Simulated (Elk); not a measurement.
**RbBr: optical spectrum from first principles**

Aim: the dielectric function of RbBr, and the optical constants that follow from it. The cell comes from an older database entry, whose edges can differ from later determinations, mostly by under a per cent.

Program: Elk 11.2.3 (patched build). Level of theory: DFT, LDA, all-electron APW+lo, Dirac cores, scalar-relativistic bands, independent-particle optical response without local fields. Results are calculated unless marked as measured.

The database entry behind the starting cell differs from later determinations by our own check (about 0.5 % short), so it need not match the best structure at ambient conditions.

## (1) Set-up

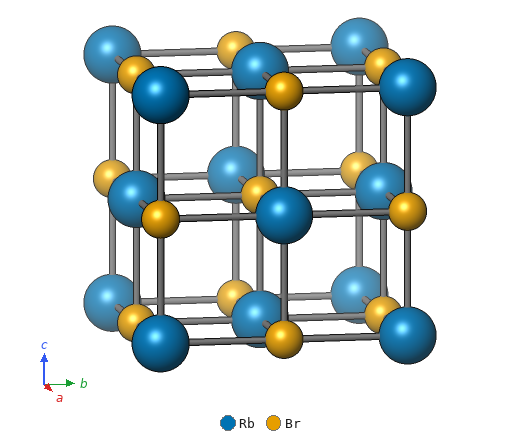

The cell as given, slightly off an axis (rubidium blue, bromine orange). This picture shows the conventional cell, with its axes. Some periodic images of atoms are drawn too.

Coordinates:

```cif
data_structure
_symmetry_space_group_name_H-M 'P 1'
_symmetry_Int_Tables_number 1
_cell_length_a 4.8465
_cell_length_b 4.8465
_cell_length_c 4.8465
_cell_angle_alpha 60.000
_cell_angle_beta 60.000
_cell_angle_gamma 60.000
_cell_volume 80.50
loop_
_atom_site_label
_atom_site_type_symbol
_atom_site_fract_x
_atom_site_fract_y
_atom_site_fract_z
_atom_site_occupancy
Rb1 Rb 0.00000 0.00000 0.00000 1
Br2 Br 0.50000 0.50000 0.50000 1
```

## (2) Ground state

First the ground state: is it a metal or has it a gap?

This step: DFT, LDA, all-electron APW+lo, Dirac cores, scalar-relativistic bands, ground state (Elk 11.2.3 (patched build)).

elk.in

```
tasks
  0
  120

xctype
  3

nempty
  12

lorbcnd
  .true.

rgkmax
  7.0

swidth
  0.0018375

maxscl
  100

epsengy
  1e-05

sppath
  './'

avec
  0.000000000000 6.476091429093 6.476091429093
  6.476091429093 0.000000000000 6.476091429093
  6.476091429093 6.476091429093 0.000000000000

atoms
  2
  'Rb.in'
  1
  0.000000000000 0.000000000000 0.000000000000   0.000 0.000 0.000
  'Br.in'
  1
  0.500000000000 0.500000000000 0.500000000000   0.000 0.000 0.000

ngridk
  8 8 8
```

Launch:

```sh
OMP_NUM_THREADS=4 elk
```

Numbers of over 12 decimals in the logs are rounded to 6 here.

The program printed:

```text
┌─────────────────────────┐
│ Elk code version 11.2.3 │
└─────────────────────────┘

All units are atomic (Hartree, Bohr, etc.)

┌─────────────────────────────────────────────────┐
│ Ground-state run starting from atomic densities │
└─────────────────────────────────────────────────┘

Lattice vectors :
   0.000000000       6.476091429       6.476091429
   6.476091429       0.000000000       6.476091429
   6.476091429       6.476091429       0.000000000

Reciprocal lattice vectors :
 -0.4851062849      0.4851062849      0.4851062849
  0.4851062849     -0.4851062849      0.4851062849
  0.4851062849      0.4851062849     -0.4851062849

Unit cell volume      :    543.2114431
Brillouin zone volume :   0.4566365760

Muffin-tin inner radius fraction :   0.1000000000E-01

Nuclei treated as point charges

Species : 1 (Rb)
 parameters loaded from : Rb.in
 name : rubidium
 nuclear charge    :   -37.00000000
 electronic charge :    37.00000000
 atomic mass :    155798.2686
 muffin-tin radius :    2.600000000
 number of radial points in muffin-tin :    597
 inner part over the whole radius :   0.9947532429E-02
 number on inner part of muffin-tin    :    424
 approximate nuclear radius :   0.7999050501E-04
 number of mesh points to nuclear radius :    207
 atomic positions (lattice), magnetic fields (Cartesian) :
  1 :   0.00000000  0.00000000  0.00000000    0.00000000  0.00000000  0.00000000

Species : 2 (Br)
 parameters loaded from : Br.in
 name : bromine
 nuclear charge    :   -35.00000000
 electronic charge :    35.00000000
 atomic mass :    145656.0816
 muffin-tin radius :    2.400000000
 number of radial points in muffin-tin :    497
 inner part over the whole radius :   0.9934012010E-02
 number on inner part of muffin-tin    :    352
 approximate nuclear radius :   0.7858070945E-04
 number of mesh points to nuclear radius :    172
 atomic positions (lattice), magnetic fields (Cartesian) :
  1 :   0.50000000  0.50000000  0.50000000    0.00000000  0.00000000  0.00000000

Total number of atoms per unit cell :    2
Total muffin-tin volume :    131.5280124
 ratio of muffin-tin to unit cell volume :   0.2421304155

Spin treatment :
 spin-unpolarised

Number of Bravais lattice symmetries :   48
Number of crystal symmetries         :   48
Crystal has inversion symmetry
Real symmetric eigensolver will be used

k-point grid :      8     8     8
k-point offset :    0.000000000       0.000000000       0.000000000
k-point set is reduced with full crystal symmetry group
Total number of k-points :       29

Muffin-tin radius times maximum |G+k| :    7.000000000
 using average radius
Maximum |G+k| for APW functions       :    2.800000000
Maximum (1/2)|G+k|²                   :    3.920000000
Maximum |G| for potential and density :    12.00000000
Constant for pseudocharge density :    8
 order of it for each species :   15  15
 order of it for pair densities of each species (exact exchange by exxq0 0: 15) :   11   9
Radial integration step length :    1

G-vector grid sizes :     35    35    35
Number of G-vectors :    15905

Maximum angular momentum used for
 APW functions            :    8
 outer part of muffin-tin :    6
 inner part of muffin-tin :    2

Total nuclear charge    :   -72.00000000
Total core charge       :    46.00000000
Total valence charge    :    26.00000000
Total excess charge     :    0.000000000
Total electronic charge :    72.00000000

Effective Wigner radius, rₛ :    1.216697460

Number of empty states         :     24
Total number of valence states :     38
Total number of core states    :     46

Conduction state local-orbitals added automatically
Third-order local-orbitals added for an l without core states : F
Total number of local-orbitals :    121

Exchange-correlation functional :      3     0     0
 Perdew-Wang/Ceperley-Alder, Phys. Rev. B 45, 13244 (1992)
 gradient requirement :    0
 local density approximation (LDA)

Smearing type :    3
 Fermi-Dirac
Smearing width :   0.1837500000E-02
Effective electronic temperature (K) :    580.2366081

Mixing type :    3
 Broyden mixing, J. Phys. A: Math. Gen. 17, L317 (1984)

Kohn-Sham potential initialised from atomic data

┌──────────────────────────────┐
│ Self-consistent loop started │
└──────────────────────────────┘

┌─────────────────┐
│ Loop number : 1 │
└─────────────────┘

Energies :
 Fermi                       :    -0.93997777399778E-01
 sum of occupied eigenvalues :     -3268.9840656061
 electron kinetic            :      5730.1135823892
 core electron kinetic       :      5453.7823745054
 Coulomb                     :     -11125.501879054
 Coulomb potential           :     -8744.5435040027
 nuclear-nuclear             :     -568.07182829457
 electron-nuclear            :     -12378.297342109
 Hartree                     :      1820.8672913491
 Madelung                    :     -6753.2301270529
 xc potential                :     -254.55414399259
 exchange                    :     -179.78417762598
 correlation                 :     -6.557006
 electron entropic           :    -0.44448067179540E-11
 total energy                :     -5581.7294807620

Density of states at Fermi energy :   0.5442241348E-07
 (states/Hartree/unit cell)

Estimated indirect band gap :   0.1692466460
 from k-point 1 to k-point 1
Estimated direct band gap   :   0.1692466460
 at k-point 1

Charges :
 core                        :    46.00000000
 valence                     :    26.00000000
 interstitial                :    2.973327877
 muffin-tins (core leakage)
  species : 1 (Rb)
   atom 1                    :    35.34811998     (  0.8954812018E-04)
  species : 2 (Br)
   atom 1                    :    33.67855214     (  0.1726029257E-04)
 total in muffin-tins        :    69.02667212
 total calculated charge     :    71.99990445
 total charge                :    72.00000000
 error                       :   0.9554804473E-04

┌─────────────────┐
│ Loop number : 2 │
└─────────────────┘

Energies :
 Fermi                       :    -0.92751938435563E-01
 sum of occupied eigenvalues :     -3268.9139867943
 electron kinetic            :      5729.4831421487
 core electron kinetic       :      5453.4191540343
 Coulomb                     :     -11125.487006852
 Coulomb potential           :     -8744.5646823505
 nuclear-nuclear             :     -568.07182829457
 electron-nuclear            :     -12378.246091843
 Hartree                     :      1820.8309132858
 Madelung                    :     -6753.2046656767
 xc potential                :     -253.83244659246
 exchange                    :     -179.78261006364
 correlation                 :     -6.556934
 electron entropic           :    -0.44432175725036E-11
 total energy                :     -5582.3434085675

Density of states at Fermi energy :   0.5442051616E-07
 (states/Hartree/unit cell)

Estimated indirect band gap :   0.1687702165
 from k-point 1 to k-point 1
Estimated direct band gap   :   0.1687702165
 at k-point 1

Charges :
 core                        :    46.00000000
 valence                     :    26.00000000
 interstitial                :    2.975923496
 muffin-tins (core leakage)
  species : 1 (Rb)
   atom 1                    :    35.34886295     (  0.8950949133E-04)
  species : 2 (Br)
   atom 1                    :    33.67521355     (  0.1726905895E-04)
 total in muffin-tins        :    69.02407650
 total calculated charge     :    71.99990449
 total charge                :    72.00000000
 error                       :   0.9551077106E-04

RMS change in Kohn-Sham potential (target) :   0.1002072795     (  0.1000000000E-05)
Absolute change in total energy (target)   :   0.6139278054     (  0.1000000000E-04)

[... 12 loops left out ...]

┌──────────────────┐
│ Loop number : 15 │
└──────────────────┘

Energies :
 Fermi                       :     0.15676309349383E-01
 sum of occupied eigenvalues :     -3262.5767951178
 electron kinetic            :      5729.9402475182
 core electron kinetic       :      5454.0042636557
 Coulomb                     :     -11125.096955502
 Coulomb potential           :     -8745.7062204801
 nuclear-nuclear             :     -568.07182829457
 electron-nuclear            :     -12376.307564035
 Hartree                     :      1819.2824368280
 Madelung                    :     -6752.2438452615
 xc potential                :     -246.81082215588
 exchange                    :     -179.71971375842
 correlation                 :     -6.553455
 electron entropic           :    -0.43627703140073E-11
 total energy                :     -5581.4298769625

Density of states at Fermi energy :   0.5442327379E-07
 (states/Hartree/unit cell)

Estimated indirect band gap :   0.1451796466
 from k-point 1 to k-point 1
Estimated direct band gap   :   0.1451796466
 at k-point 1

Charges :
 core                        :    46.00000000
 valence                     :    26.00000000
 interstitial                :    3.114519485
 muffin-tins (core leakage)
  species : 1 (Rb)
   atom 1                    :    35.38837165     (  0.8755278040E-04)
  species : 2 (Br)
   atom 1                    :    33.49710887     (  0.1717754476E-04)
 total in muffin-tins        :    68.88548052
 total calculated charge     :    71.99990673
 total charge                :    72.00000000
 error                       :   0.9327211372E-04

RMS change in Kohn-Sham potential (target) :   0.1647441650E-07 (  0.1000000000E-05)
Absolute change in total energy (target)   :   0.7396140063E-05 (  0.1000000000E-04)

Convergence targets achieved

┌──────────────────┐
│ Loop number : 16 │
└──────────────────┘

Energies :
 Fermi                       :     0.15676321347973E-01
 sum of occupied eigenvalues :     -3262.5767950043
 electron kinetic            :      5729.9402475985
 core electron kinetic       :      5454.0042637320
 Coulomb                     :     -11125.096955344
 Coulomb potential           :     -8745.7062202975
 nuclear-nuclear             :     -568.07182829457
 electron-nuclear            :     -12376.307563913
 Hartree                     :      1819.2824368637
 Madelung                    :     -6752.2438451951
 xc potential                :     -246.81082230536
 exchange                    :     -179.71971375664
 correlation                 :     -6.553455
 electron entropic           :    -0.43627708520947E-11
 total energy                :     -5581.4298767228

Density of states at Fermi energy :   0.5442327482E-07
 (states/Hartree/unit cell)

Estimated indirect band gap :   0.1451796438
 from k-point 1 to k-point 1
Estimated direct band gap   :   0.1451796438
 at k-point 1

Charges :
 core                        :    46.00000000
 valence                     :    26.00000000
 interstitial                :    3.114519484
 muffin-tins (core leakage)
  species : 1 (Rb)
   atom 1                    :    35.38837165     (  0.8755278563E-04)
  species : 2 (Br)
   atom 1                    :    33.49710886     (  0.1717754388E-04)
 total in muffin-tins        :    68.88548052
 total calculated charge     :    71.99990673
 total charge                :    72.00000000
 error                       :   0.9327211833E-04

┌──────────────────────────────┐
│ Self-consistent loop stopped │
└──────────────────────────────┘

Wrote STATE.OUT
```

Wall time 6.9 s (4 threads of Arm Neoverse V1, shared host); peak memory 0.08 GiB.

Read-outs, printed or worked out from the files:

* total energy: -5581 Ha
* Fermi energy: 0.4266 eV
* DOS at the Fermi level: 2.00e-9 states/eV/cell
* gap on the k-mesh: 3.951 eV
* direct gap on the mesh: 3.951 eV

There is a gap, 3.95 eV on this mesh (points off the mesh can give less), so no carriers' term is needed.

## (3) Independent particles

The spectrum is a sum over vertical transitions between filled and empty bands at the fixed density, so many empty bands are needed.

This step: DFT, LDA, all-electron APW+lo, Dirac cores, scalar-relativistic bands, independent-particle optical response without local fields (Elk 11.2.3 (patched build)).

Edit elk.in of step 2 so:

```diff
@@ -1,4 +1,6 @@
 tasks
-  0
-  120
+  121
+
+optcomp
+  1 1
 
@@ -17,9 +19,7 @@
 swidth
-  0.0018375
+  0.0055124
 
-maxscl
-  100
-
-epsengy
-  1e-05
+wplot
+  400 100 0
+  0.0 0.58799
```

Launch:

```sh
OMP_NUM_THREADS=4 elk
```

The program printed:

```text
┌─────────────────────────────────┐
│ Elk code version 11.2.3 started │
└─────────────────────────────────┘

┌────────────────────┐
│ Current task : 121 │
└────────────────────┘

Info(dielectric):
 dielectric tensor written to EPSILON_ij.OUT
 optical conductivity written to SIGMA_ij.OUT
 for components
  i = 1, j = 1

┌──────────────────┐
│ Elk code stopped │
└──────────────────┘
```

Run time: 0.81 s. Hardware: 4 threads; peak memory 0.04 GiB; 3.2 s of CPU time.

Numbers from this step:

| Quantity | Value |
| --- | --- |
| electronic dielectric constant ε∞, mean over x, y and z (by symmetry where fewer were run) | 2.900 |
| main peak of Im epsilon, first axis | 9.084 eV |

The Im ε, E ∥ x has structure finer than the step of the table below, so its rows give means over 1 eV, whole bins alone (the curve runs from 0 to 16.0 eV). Peaks (eV: height): 6.9: 3.93, 9.1: 4.46, 14.5: 2.30.

Values under the direct gap are tails of Lorentzian lines. Table of Im ε, E ∥ x by photon energy; means over each step:

```tsv
photon energy (eV)	Im ε, E ∥ x
1	0.00972
2	0.0231
3	0.0519
4	0.333
5	0.977
6	2.40
7	3.28
8	2.14
9	3.56
10	2.17
11	0.970
12	0.899
13	0.676
14	1.40
15	1.93
```

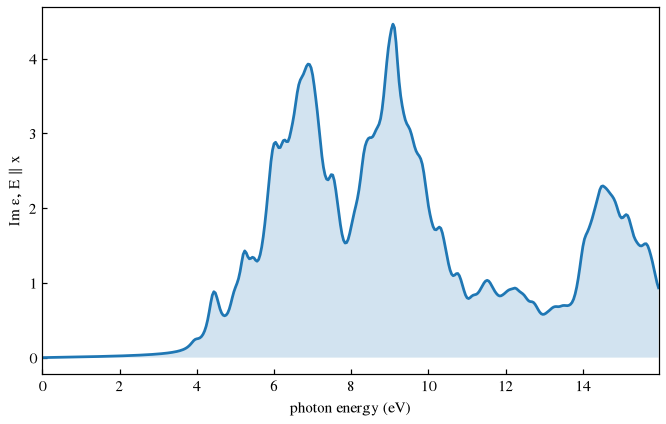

Im ε, E ∥ x against photon energy.

Re ε, E ∥ x against photon energy:

```tsv
photon energy (eV)	Re ε, E ∥ x
0	2.90
1	2.93
2	3.04
3	3.26
4	3.76
5	4.28
6	4.31
7	1.85
8	2.58
9	1.86
10	-0.355
11	0.390
12	0.931
13	1.22
14	2.21
15	0.744
```

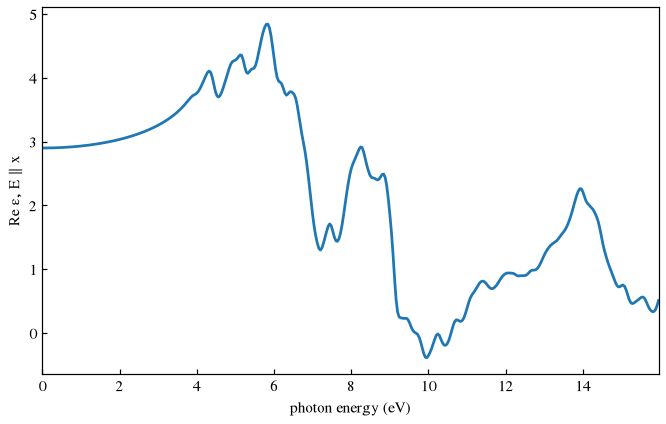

Re ε, E ∥ x against photon energy.

Table of reflectivity at normal incidence, E ∥ x by photon energy; read off at these points:

```tsv
photon energy (eV)	reflectivity at normal incidence, E ∥ x (%)
0.00	6.77
0.50	6.80
1.00	6.90
1.50	7.07
2.00	7.33
2.50	7.70
3.00	8.24
3.50	9.08
4.00	10.3
4.50	10.8
5.00	12.8
5.50	13.0
6.00	17.3
6.50	17.5
7.00	19.9
7.50	13.1
8.00	9.92
8.50	15.3
9.00	22.1
9.16	25.9
9.50	23.1
9.92	25.6
10.00	24.7
10.44	21.5
10.50	20.5
11.00	8.30
11.50	5.96
12.00	3.99
12.50	3.74
13.00	1.81
13.50	2.94
14.00	7.99
14.50	12.5
15.00	12.4
15.20	13.8
15.50	11.2
```

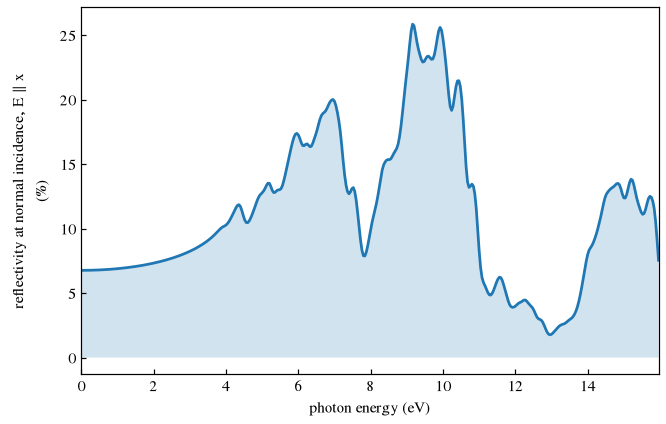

Reflectivity at normal incidence, E ∥ x, plotted against photon energy.

The refractive index n and extinction k by photon energy:

```tsv
photon energy (eV)	n	k
0	1.70	0
1	1.71	0.00280
2	1.74	0.00649
3	1.81	0.0135
4	1.94	0.0648
5	2.08	0.226
6	2.18	0.657
7	1.74	1.09
8	1.69	0.521
9	1.81	1.18
10	0.923	1.10
11	0.800	0.500
12	1.05	0.415
13	1.13	0.256
14	1.56	0.476
15	1.17	0.796
```

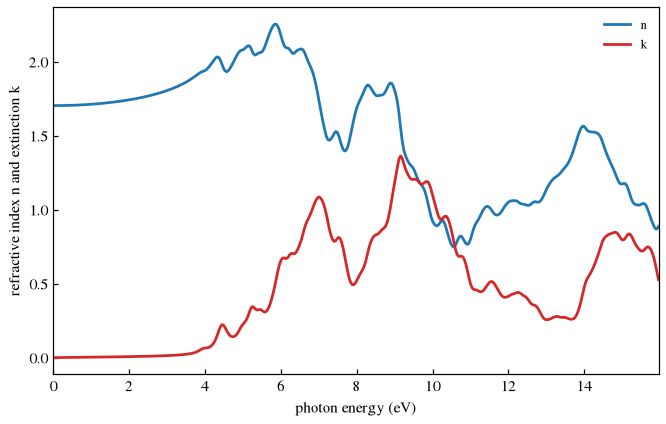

Refractive index n and extinction k, plotted against photon energy.

The loss function −Im 1/ε at q → 0, E ∥ x has structure finer than the step of the table below, so its rows give means over 1 eV, whole bins alone (the curve runs from 0 to 16.0 eV). Peaks (eV: height): 7.7: 0.327, 11.0: 1.05.

Values under the direct gap are tails of Lorentzian lines. The loss function −Im 1/ε at q → 0, E ∥ x by energy loss; means over each step:

```tsv
energy loss (eV)	loss function −Im 1/ε at q → 0, E ∥ x
1	0.00112
2	0.00248
3	0.00478
4	0.0217
5	0.0538
6	0.0992
7	0.219
8	0.224
9	0.231
10	0.484
11	0.819
12	0.587
13	0.365
14	0.225
15	0.459
```

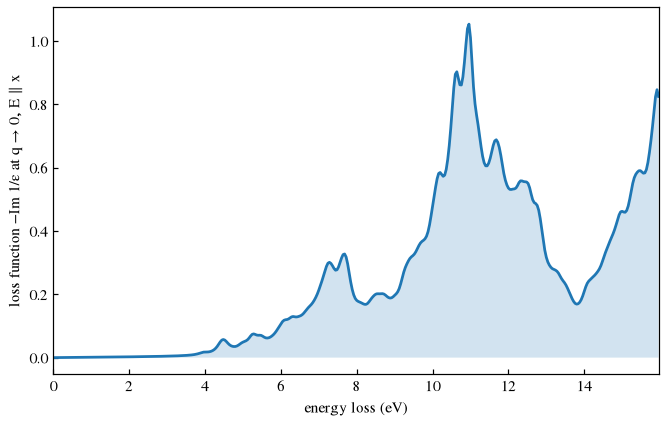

Loss function −Im 1/ε at q → 0, E ∥ x against energy loss.

At chosen wavelengths:

```tsv
wavelength (nm)	n	k	R (%)	1/α
1550	1.71	0.002	6.8	56 µm
1064	1.72	0.003	6.9	26 µm
800	1.73	0.005	7.1	14 µm
532	1.76	0.008	7.6	5.2 µm
450	1.79	0.011	8.0	3.2 µm
248	2.08	0.226	12.8	87 nm
193	2.07	0.723	16.8	21 nm
```

Below the direct gap, k and the depth come from the tails of the Lorentzian lines, not from transitions.

Rows near the edge hang on the gap, which this functional as a rule makes too small, and phonon-assisted absorption is left out.

## (4) Results

```json
{"electronic dielectric constant ε∞, mean over x, y and z (by symmetry where fewer were run) (independent particles)": "2.90", "main peak of Im epsilon, first axis": "9.08 eV"}
```

**Reading.** At this level (LDA, independent particles) RbBr has ε∞ = 2.90 and n = 1.71 at 1550 nm, and Im ε peaks at 9.1 eV. On the mesh the gap is 3.95 eV and the least direct gap 3.95 eV. Distinct maxima of Im ε, read by a parabola through the highest points, lie at 6.89 eV (3.9), 9.08 eV (4.5), 11.52 eV (1.0) and 14.51 eV (2.3). Excitons and phonon-assisted transitions are missing, and so are local fields; LDA gaps are as a rule too small, which pulls the onset down and ε∞ up. The sum runs over mesh points, so small or evenly spaced maxima can still be ripples of the mesh.

[Machine, clock and banner lines and Python warnings are left out of the logs.]

[Logs are printed without paths, hosts, clocks, repeated set-up lines and the standing remarks that a program may print on its own settings, such as how far it seeks lower states.]

[Hosts, paths, dates, database ids (printed as entryN), source tags and the programs' standing remarks are cut or masked in the printed files.]
